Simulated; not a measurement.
SiC (F-43m): least direct gap against volume

The cell of SiC (F-43m) is scaled evenly and the response computed anew at each volume, on one mesh.

The structure is cubic, space group F-43m (No. 216). Conventional cell: a = 4.358 Å, b = 4.358 Å, c = 4.358 Å, α = 90.00°, β = 90.00°, γ = 90.00°. Around Si on site a lie 4 C at 1.89 Å. C on site c has 4 Si at 1.89 Å as nearest neighbours.

Method: PBE, independent particles, k-mesh 10×10×10 with interpolation inside its cells, Gaussian parameter 0.1 eV.

Launch of the response step: `dft run input.yaml --threads 4 --pin off --max-ram 8192MiB --backend cpu --events-out ev --progress --plain --runs-dir out`. The series took 21 s in all, on 4 threads of Intel(R) Xeon(R) Processor @ 2.70GHz (shared host).

| V/V₀ | V (Å³, primitive cell) | least direct gap (eV) |
| --- | --- | --- |
| 0.94 | 19.45 | ? |
| 0.96 | 19.86 | 4.5862 |
| 0.98 | 20.28 | 4.5658 |
| 1.00 | 20.69 | 4.5455 |
| 1.02 | 21.11 | 4.5246 |
| 1.04 | 21.52 | 4.5040 |
| 1.06 | 21.93 | 4.4828 |

For small changes the quantity should be close to linear in ln V.

Working, on the rows shown:

| x = ln(V/V₀) | y = least direct gap |
| --- | --- |
| -0.040822 | 4.5862 |
| -0.0202027 | 4.5658 |
| 0 | 4.5455 |
| 0.0198026 | 4.5246 |
| 0.0392207 | 4.504 |
| 0.0582689 | 4.4828 |

Means: x̄ = 0.0093779, ȳ = 4.5348. Σ(x − x̄)(y − ȳ) = -0.007165, Σ(x − x̄)² = 0.006873. Slope = -0.007165 / 0.006873 = -1.043; intercept = ȳ − slope · x̄ = 4.5446. The line misses the rows shown by at most 0.001 eV.

Question: Fill in the last column of the withheld row.

Answer: At x = -0.061875 the line gives y = 4.6091 eV. The run gave 4.6062 eV, so the extrapolation is off by 0.0029 eV, 2 % of the range in the table.

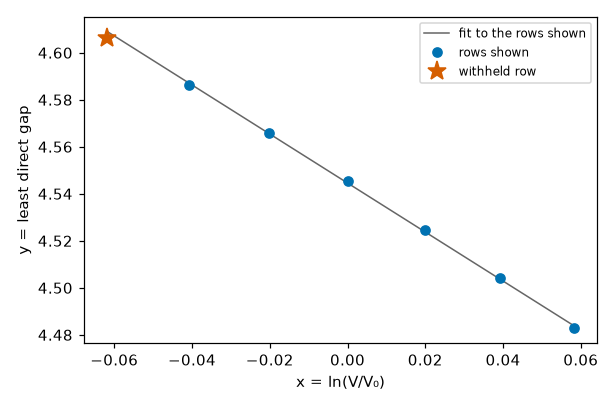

Between the rows on either side of x = 0 the slope is (4.5246 − 4.5658) / (0.019803 − (-0.020203)) = -1.03. That is a volume deformation potential of -1.0 eV: the least direct gap on this mesh widens by 10 meV for each per cent of compression. PBE gaps are as a rule too small.
